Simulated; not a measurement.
**C₄H₇F₃: single-point calculation**

- system: C₄H₇F₃
- method: RKS PBE0-D4/def2-TZVPP

The geometry comes from this level: PBE0-D4/def2-TZVP.

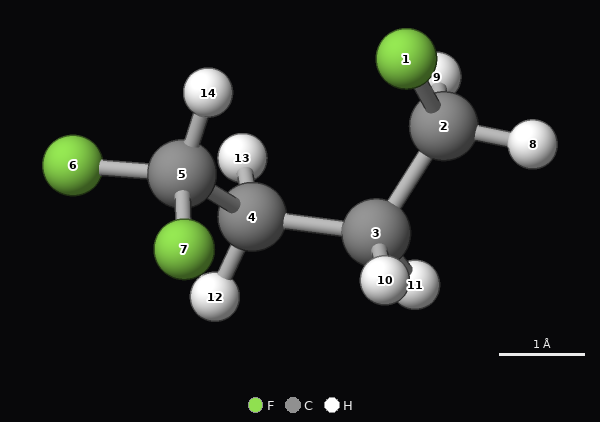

The input geometry (ball-and-stick view, seen at a tilt; atoms are numbered from 1 in the order of the input). Bond lengths as drawn: C–C 1.51 to 1.52 Å, C–F 1.36 to 1.39 Å and C–H 1.09 to 1.10 Å.

Input:
```yaml
crystal:
  periodic: [false, false, false]
  atoms:
    - {symbol: F, position_ang: [-0.227400, 0.916046, -1.844070]}
    - {symbol: C, position_ang: [-0.636716, -0.378260, -1.552909]}
    - {symbol: C, position_ang: [0.113692, -0.928690, -0.367462]}
    - {symbol: C, position_ang: [-0.136940, -0.196731, 0.944569]}
    - {symbol: C, position_ang: [0.562674, 1.132888, 1.058123]}
    - {symbol: F, position_ang: [0.295656, 1.677136, 2.277066]}
    - {symbol: F, position_ang: [1.911283, 0.955598, 0.990061]}
    - {symbol: H, position_ang: [-0.457542, -0.984546, -2.445197]}
    - {symbol: H, position_ang: [-1.714332, -0.340809, -1.359966]}
    - {symbol: H, position_ang: [1.184590, -0.946288, -0.588905]}
    - {symbol: H, position_ang: [-0.197335, -1.972377, -0.254226]}
    - {symbol: H, position_ang: [0.212178, -0.801078, 1.786582]}
    - {symbol: H, position_ang: [-1.207426, -0.023289, 1.091746]}
    - {symbol: H, position_ang: [0.284719, 1.861100, 0.293589]}
basis:
  gaussian: {orbitals: def2-TZVPP}
hamiltonian: {xc: pbe0, dispersion: d4}
output: {orbitals: {seedname: orbitals}}
```

Run on 4 threads of Arm Neoverse V2, 23 GiB of memory available, shared host.

Launched with:
```bash
dft run in.yaml --threads 4 --pin off --events-out ev --progress --plain --max-ram 11315MiB
```

Output:
```
Functional definition: PBE0
  name "PBE0"
  cite "Adamo & Barone, J. Chem. Phys. 110, 6158 (1999) doi:10.1063/1.478522"
  cite "Perdew, Burke & Ernzerhof, Phys. Rev. Lett. 77, 3865 (1996) doi:10.1103/PhysRevLett.77.3865"
  parent pbe
  parameter a = 0.25
  parameter kappa = 0.804
  parameter beta = 0.06672455060314922
  exchange = (1 - a)*pbe_x(kappa = kappa, mu = beta*pi^2/3) + a*exact_x
  correlation = pbe_c(beta = beta)
1601 factors; their error is unknown
mean field evaluation 1: about -12398.6901 eV, gradient 5.7e1 eV
mean field evaluation 2: about -12397.4974 eV, gradient 6.1e1 eV
mean field evaluation 4: about -12405.4004 eV, gradient 1.9e0 eV
mean field evaluation 8: about -12405.4012 eV, gradient 3.9e-2 eV
mean field evaluation 16: about -12405.4092 eV, gradient 2.4e-4 eV
mean field -12405.40920203 eV, -455.8903794862 hartree, gradient 7.6e-5 eV, S^2 0.000000; 0 other end points of the search recorded, 0 dependent functions left out
reference -12405.40923014 eV, -455.8903805193 hartree; 29, 29 occupied and 286, 286 virtual orbitals, 1601 factors
Total energy: -12405.62183722 eV, -455.8981936853 hartree
```

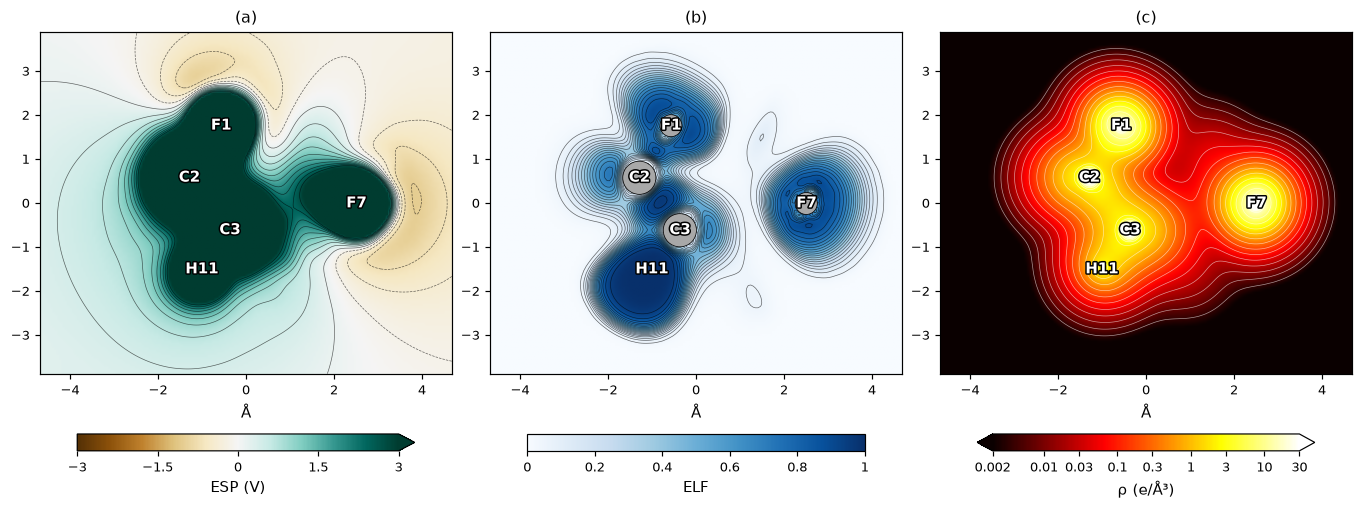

(a) electrostatic potential; (b) ELF; (c) total electron density on the plane of atoms C2, C3 and H11. Grey discs, where drawn, cover atomic cores. C–H (1.09 Å): ρ at the midpoint is about 2 e/Å³; the ELF climbs to about 1 towards the hydrogen, as it does in any bond to H (a covalent bond by its length).

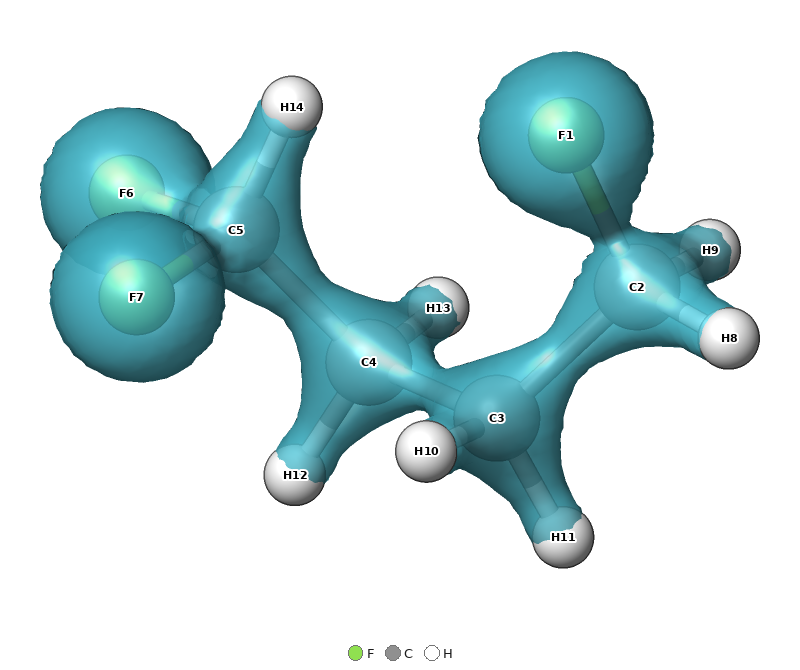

Isosurface of the total electron density at 1.5 e/Å³ (cyan), seen at a tilt. At this value the surface is in one piece. On the grid the lowest density along these lines, outside the cores, is 1.8 e/Å³ (C–F, 1.36 Å), 1.8 e/Å³ (C–C, 1.51 Å) and 2.1 e/Å³ (C–H, 1.09 Å).

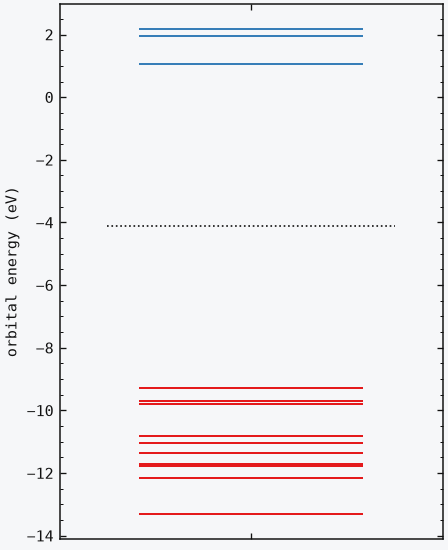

Orbital energies near the frontier; the dotted line parts filled from empty levels, and levels within 0.02 eV of each other stand side by side. Highest filled −9.27 eV, lowest empty 1.07 eV, 10.34 eV apart.

Summary:

```tsv
quantity	value
outcome	converged
total energy	−12405.6218 eV
mean-field energy	−12405.4092 eV
dispersion energy	−0.2126 eV
SCF solution under orbital rotations	stable
HOMO	−9.27 eV
LUMO	1.07 eV
wall time	4.6 s (CPU time 17 s)
peak memory	0.92 GiB
```
